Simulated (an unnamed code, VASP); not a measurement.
**SiC: VASP beside the unnamed code**

Wanted: the spread between two codes on one cell, functional and k mesh. The cell is a member of a volume series, scaled by 1.04 from a relaxed one, so a pressure remains.

Program: the unnamed code. Level of theory: plane waves, with VASP 6.6.1 beside it; zone-centre phonons at LDA. Results are calculated unless marked as measured.

## 1. Set-up

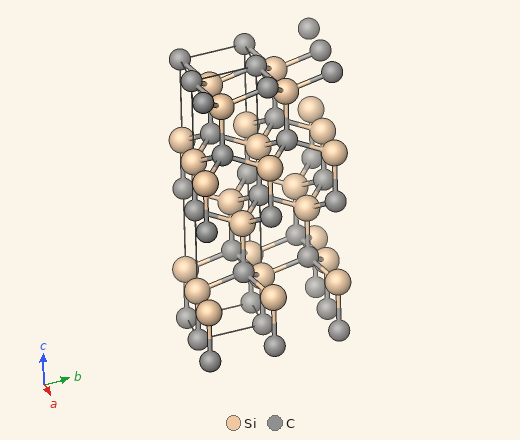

The cell as given, slightly off an axis (silicon light orange, carbon grey). 2×2×1 cells are drawn. Bonds to atoms that aren't drawn are left out. Some periodic images of atoms are drawn too.

As a file:

```cif
data_structure
_symmetry_space_group_name_H-M 'P6_3mc'
_symmetry_Int_Tables_number 186
_cell_length_a 3.0999
_cell_length_b 3.0999
_cell_length_c 10.1499
_cell_angle_alpha 90.000
_cell_angle_beta 90.000
_cell_angle_gamma 120.000
_cell_volume 84.46
loop_
_atom_site_label
_atom_site_type_symbol
_atom_site_symmetry_multiplicity
_atom_site_Wyckoff_symbol
_atom_site_fract_x
_atom_site_fract_y
_atom_site_fract_z
_atom_site_occupancy
Si1 Si 2 b 0.66667 0.33333 0.93788 1
Si2 Si 2 a 0.00000 0.00000 0.68788 1
C1 C 2 b 0.66667 0.33333 0.74979 1
C2 C 2 a 0.00000 0.00000 0.50045 1
```

## 2. The unnamed code: zone-centre phonons, LDA

The unnamed code runs on its default PAW (the set named soft_2) files.

Second derivatives magnify differences that forces hide, and they need a tight electronic threshold.

File input.yaml:

```yaml
crystal:
  lattice:
    - [3.0998522509, -1.0e-10, 0.0]
    - [-1.5499261205, 2.684550799, 0.0]
    - [0.0, 0.0, 10.149929626]
  atoms:
    - { symbol: Si, position: [0.66666667, 0.33333333, 0.9378807369] }
    - { symbol: Si, position: [0.33333333, 0.66666667, 0.4378807369] }
    - { symbol: Si, position: [0.0, 0.0, 0.6878796398] }
    - { symbol: Si, position: [0.0, 0.0, 0.1878796398] }
    - { symbol: C, position: [0.66666667, 0.33333333, 0.7497869837] }
    - { symbol: C, position: [0.33333333, 0.66666667, 0.2497869837] }
    - { symbol: C, position: [0.0, 0.0, 0.5004516395] }
    - { symbol: C, position: [0.0, 0.0, 0.0004516395] }
hamiltonian:
  xc: lda
  pseudopotentials: { kind: paw }
kpoints:
  mp_grid: { grid: [8, 8, 2] }
scf:
  occupations: { method: gaussian, width: 0.03 }
phonons:
  method: dfpt
  qpoints: [[0, 0, 0]]
```

Run with:

```sh
> dft run input.yaml --threads 4 --pin off --max-ram 9216MiB --backend cpu --events-out ev --progress --plain --runs-dir out
```

Numbers of over 12 decimals in the logs are rounded to 6 here.

What it wrote:

```text
Warning: the atoms were moved onto the symmetric positions of the space group found under crystal.symmetry.tolerance 1.0e-5 (fractional; no operation is sought that the atoms, as they stand in a round, miss by more than twice it, and no atom is moved by as much as it), and the run uses the moved positions. Before a round's move an operation carried an atom to 3.10e-8 Å from where it should land, the largest such dist [...]
Engine: dft, aarch64-unknown-linux-gnu
Pseudopotentials: kind: paw
Pseudopotential: Si, paw, valence charge 4, recommended cutoff 420 eV (normal), Si.paw
Pseudopotential: C, paw, valence charge 4, recommended cutoff 420 eV (normal), C.paw
Functional definition: SPW92
  exchange = slater_x
  correlation = pw_c
Crystal: 8 atoms, lattice volume = 84.465 Å³
Basis set: ecut = 420 eV, 1653 PW (Γ), exchange–correlation on 48×48×144 points (8 copies of the dense FFT grid, shifted against one another)
Bands: 24, of which v1, the nominal top of the filled ones, is band 16 counted from 1 (15 counted from 0)
Symmetry: 12 space group operations
k-points: 42 of 128 (irreducible under 2 space group operations, time reversal used)
Non-local potential: Si, projectors of the file, l = 0: 2, l = 1: 2, l = 2: 2
Non-local potential: C, projectors of the file, l = 0: 2, l = 1: 2, l = 2: 1
PAW form: soft (Blöchl's): semilocal exchange-correlation on the pseudo side does not see the compensation charge
PAW frozen core: Si, regenerated for the run's functional, and the local potential with it (the file was generated under x = pbe(κ = 0.804, μ = 0.219515), c = pbe(β = 0.066725))
PAW frozen core: C, regenerated for the run's functional, and the local potential with it (the file was generated under x = pbe(κ = 0.804, μ = 0.219515), c = pbe(β = 0.066725))
PAW one-centre angular grid: Si, 110 points (default); XC on 64 Gauss nodes
PAW one-centre angular grid: C, 110 points (default); XC on 64 Gauss nodes
Initial density: superposition of atomic densities (neutral atoms: chi_scale 0, normalization atom), corrected by the library's trained network
Initial wavefunctions: pseudopotential atomic-orbital guess
Functional: x = slater, c = lda
SCF iter   1: F=—  HF=-3408.733728 eV  |F-HF|=—  |Δ(HF+E_count)|=         —  Δρ=7.96e-3  dr2=5.86e-2  ethr=1.77e-3  ⟨swp⟩=6.2  Hψ=5564  notcnv=0
preconditioner: auto → none  [insulator: Δε(μ)=2.092 eV  Ē_g=11.647 eV  σ=0.030 eV  W_gap=1.00  n_scr=6 (ndim 8)  ℏωp=22.9 eV  f_vac=0.000  D(μ)=0.00/eV (n_scr^D=0)  ε∞_Penn≈4.9]
SCF iter   2: F=—  HF=-3408.717569 eV  |F-HF|=—  |Δ(HF+E_count)|=   1.62e-2  Δρ=2.65e-3  dr2=2.60e-3  ethr=1.83e-4  ⟨swp⟩=3.0  Hψ=2130  notcnv=0  defer=123
SCF iter   3: F=—  HF=-3408.716969 eV  |F-HF|=—  |Δ(HF+E_count)|=   6.00e-4  Δρ=9.29e-4  dr2=3.15e-4  ethr=8.13e-6  ⟨swp⟩=1.0  Hψ=885  notcnv=0  defer=123
SCF iter   4: F=—  HF=-3408.716911 eV  |F-HF|=—  |Δ(HF+E_count)|=   5.75e-5  Δρ=9.26e-5  dr2=2.10e-5  ethr=9.84e-7  ⟨swp⟩=2.2  Hψ=1544  notcnv=0  defer=123
SCF iter   5: F=—  HF=-3408.716904 eV  |F-HF|=—  |Δ(HF+E_count)|=   7.07e-6  Δρ=2.53e-5  dr2=5.35e-7  ethr=6.57e-8  ⟨swp⟩=2.0  Hψ=1347  notcnv=0  defer=123
SCF iter   6: F=—  HF=-3408.716902 eV  |F-HF|=—  |Δ(HF+E_count)|=   1.62e-6  Δρ=8.64e-6  dr2=4.16e-8  ethr=1.67e-9  ⟨swp⟩=2.1  Hψ=1386  notcnv=0  defer=123
SCF iter   7: F=—  HF=-3408.716903 eV  |F-HF|=—  |Δ(HF+E_count)|=   7.43e-9  Δρ=1.36e-6  dr2=1.27e-9  ethr=1.30e-10  ⟨swp⟩=2.2  Hψ=1482  notcnv=0  defer=123
SCF iter   8: F=—  HF=-3408.716903 eV  |F-HF|=—  |Δ(HF+E_count)|=  8.19e-12  Δρ=1.35e-7  dr2=1.20e-11  ethr=3.98e-12  ⟨swp⟩=2.1  Hψ=1375  notcnv=0  defer=123
SCF iter   9: F=-3408.716903 eV  HF=-3408.716903 eV  |F-HF|=1.36e-12  |Δ(HF+E_count)|=  4.55e-13  Δρ=2.18e-8  dr2=2.98e-13  ethr=1.00e-12  ⟨swp⟩=9.9  Hψ=4922  notcnv=0
SCF 1 converged in 9 iterations: F = -3408.716903 eV  dr2 = 2.98e-13
  greatest PAW one-centre occupation: 0.635 electrons in one spin orbital (limit 2), on the C atom at site 5 (counted from 0), in its partial waves of l = 0
DFPT response loops at Γ: preconditioner auto → Resta (q_TF=auto, 2.321 Å⁻¹)  ε∞=5.3 (no band partly filled); β = 1.00, the filter's whole step (`scf.mixing.beta` (0.50) is not read by the response loops at its default; to damp them type it under 1.00, their step now; it binds the ground state too); Broyden in place of MSR1
SCF converged after 9 iterations
Free energy (F): -3408.716903 eV
Harris-Foulkes:  -3408.716903 eV  (|F-HF|=1.36e-12)
Internal energy: -3408.716903 eV  (E = F + TS)
E sigma→0 (E₀):  -3408.716903 eV
Fermi energy:    10.141484 eV
--- Per-component energies (eV) ---
  E_band       = 101.739143
  E_kinetic    = 538.485961
  E_local      = -431.530076  (includes V_loc(G=0)·N_el)
  E_nonlocal   = 214.518682
  E_hartree    = 128.700054
  E_xc         = -417.386175
  E_vxc        = -435.651289  (∫ρ·V_xc dr)
  E_paw        = -2311.461072  (= ΣΔE_a)
  E_vpaw       = -41.484294  (= ΣTr[D̂ρ^β])
  E_aug_tail   = 0.000053  (compensation charges beyond the density's cutoff)
  E_ewald      = -1130.632983
  E_core_change = 0.588653  (= ΣΔE_core)
  E_smearing   = -0.000000  (= −TS)
  E_closure    = -0.000000  (closes the sum)
  Σ components = -3408.716903   (vs F -3408.716903, Δ=0.00e0)
--- Band table (eV; the first three rows and the last of 42) ---
  k-point 0: bands = [... 12 lower, 8.4730, 9.0052, 9.0562, 9.0562, 13.9203, 14.4958, 15.1189, 15.1301, ... 4 higher]
  k-point 1: bands = [... 12 lower, 8.8503, 8.8503, 8.8503, 8.8503, 14.1255, 14.1255, 15.5817, 15.5817, ... 4 higher]
  k-point 2: bands = [... 12 lower, 8.1185, 8.1214, 8.8214, 8.9249, 14.1222, 14.7610, 14.8645, 15.5146, ... 4 higher]
  k-point 41: bands = [... 12 lower, 5.5987, 5.5987, 7.4130, 7.4130, 12.8543, 12.8543, 14.6333, 14.6333, ... 4 higher]
--- Phonons (Γ-DFPT): 8 representative perturbations + reference, on 42 of 128 k-points (Σ response iterations 25) ---
  k mesh reduced under 2 symmetry operations, with k and −k counted as one. Each operation leaves every solved perturbation unchanged. A smaller set is not used because it would not reduce the number of displacements times k-points to solve
  ASR residual: 3.179e-5 → 0.000e0 eV/Å²; symmetrization residual: 1.772e-6 eV/Å²
  ASR residual per site (eV/Å²): 4.24e-6 4.24e-6 4.14e-6 4.14e-6 3.18e-5 3.18e-5 8.13e-6 8.13e-6
  Γ frequencies (cm⁻¹): 0.00 0.00 0.00 191.39 191.39 198.47 198.47 259.59 259.59 382.72 390.33 583.88 731.34 731.34 742.09 742.09 748.17 750.18 750.18 763.51 763.51 801.62 874.35 883.44
  non-analytic LO–TO correction: not included (Born effective charges unavailable; polar crystals: no LO–TO splitting at Γ)
--- Phonons (arbitrary-q DFPT): 1 explicit q-point ---
  q = [0, 0, 0] (of the zone-centre solve; hermiticity 7.42e-8, symmetrization 3.76e-8): -0.00 0.00 0.00 191.39 191.39 198.47 198.47 259.59 259.59 382.72 390.33 583.88 731.34 731.34 742.09 742.09 748.17 750.18 750.18 763.51 763.51 801.62 874.35 883.44
  sum rule: each row above includes the acoustic sum rule's correction from the zone centre's row sums; it moved no ω² by more than (0.85 cm⁻¹)²
```

Run time: 17 s. Hardware: 4 threads of Arm Neoverse V2, shared host; peak memory 0.61 GiB.

(Continued in part 2 of 3.)

[Lines on the potential files, build, host, timing and source positions are cut from VASP's logs without a mark.]

[Logs are printed without paths, hosts, clocks, repeated set-up lines and the standing remarks that a program may print on its own settings, such as how far it seeks lower states.]

[Hosts, paths, dates, database ids (printed as entryN), source tags and the programs' standing remarks are cut or masked in the printed files.]
